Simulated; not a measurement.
# Si2Ni (Fm-3m): in-plane stress against strain, fitted and tested on a withheld row

System: Si2Ni (Fm-3m), 2 Si and 1 Ni in the cell. From the study “Si2Ni (Fm-3m): modes against biaxial strain in the (001) plane”.

Method: DFT PBEsol, scalar-relativistic, plane waves, PAW; PAW set soft_1. Settings shared by all rows: cutoff 420 eV. The runs are without spin polarisation, although Ni often carries a moment. The PAW files were made for PBE; the program adapts parts of them to the functional of the run, but their partial waves stay those of PBE, an approximation that was not tested in this session. Only the zone centre was solved, so an instability at another wavevector cannot show here.

Stress is positive in compression; energies are extrapolated to zero smearing, and E0 is that at rest; the edges not held and the atoms are relaxed in each cell; all runs use 16×16×16 k points and Methfessel-Paxton smearing of 0.2 eV.

Results; the value marked ? is withheld:

| strain (%) | in-plane stress (GPa) |
| --- | --- |
| -4 | 7.19 |
| -3 | 4.91 |
| -2 | 3.04 |
| -1 | ? |
| 0 | 0.00 |
| 1 | -1.30 |
| 2 | -2.73 |
| 3 | -4.23 |
| 4 | -5.79 |

What in-plane stress should the row at strain = -1 % hold? Fit a suitable law to the other rows.

**Law.** Hooke's law makes the stress proportional to the strain at first, and higher-order elasticity bends the line, so a cubic is fitted; stress is positive in compression. In symbols, σ = c0 + c1 x + c2 x² + c3 x³, x in %, with in-plane stress in GPa.

**Fit.** Least squares on 8 rows gives c0 = -0.001888, c1 = -1.3804, c2 = 0.042386 and c3 = -0.015239.

| strain (%) | computed | fit | computed − fit |
| --- | --- | --- | --- |
| -4 | 7.19 | 7.173 | 0.017 |
| -3 | 4.91 | 4.932 | -0.022 |
| -2 | 3.04 | 3.050 | -0.010 |
| 0 | 0.00 | -0.002 | 0.002 |
| 1 | -1.30 | -1.355 | 0.055 |
| 2 | -2.73 | -2.715 | -0.015 |
| 3 | -4.23 | -4.173 | -0.057 |
| 4 | -5.79 | -5.821 | 0.031 |

The slope at zero strain gives a biaxial modulus of −100 c1 = 138 GPa in the (001) plane.

**Prediction.** At strain = -1 % the law predicts 1.436 GPa. The computed value is 1.39 GPa, 0.046 below the prediction. The row lies between fitted rows, so this is an interpolation. The miss is 1.4 times the rms residual of the fit, 0.032.

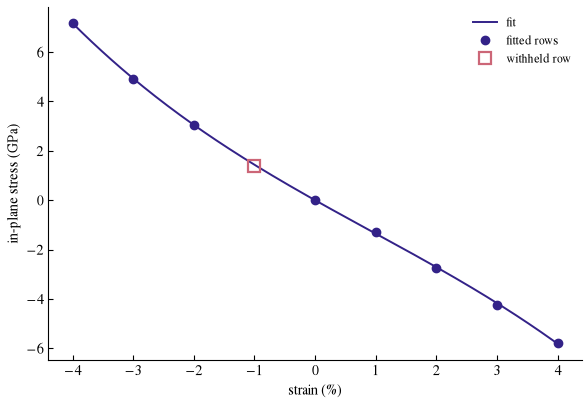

The rows, the fitted law and the withheld row.

Wall times in the study that this comes from, which may hold more runs than are used here (PBEsol, Si2Ni, 3 atoms, cutoff 420 eV), all on 4 threads of Intel Xeon at 2.50GHz (Skylake/Cascade Lake), shared host:

| run | k-mesh | runs | wall time |
| --- | --- | --- | --- |
| cell relaxation | 14×14×14 | 1 | 40 s |
| cell relaxation | 16×16×16 | 9 | 50 to 87 s each |
| DFPT phonons | 16×16×16 | 9 | 1.7 to 3.5 min each |

[Hosts, paths, dates, database ids (printed as entryN), source tags and the programs' standing remarks are cut or masked in the printed files.]
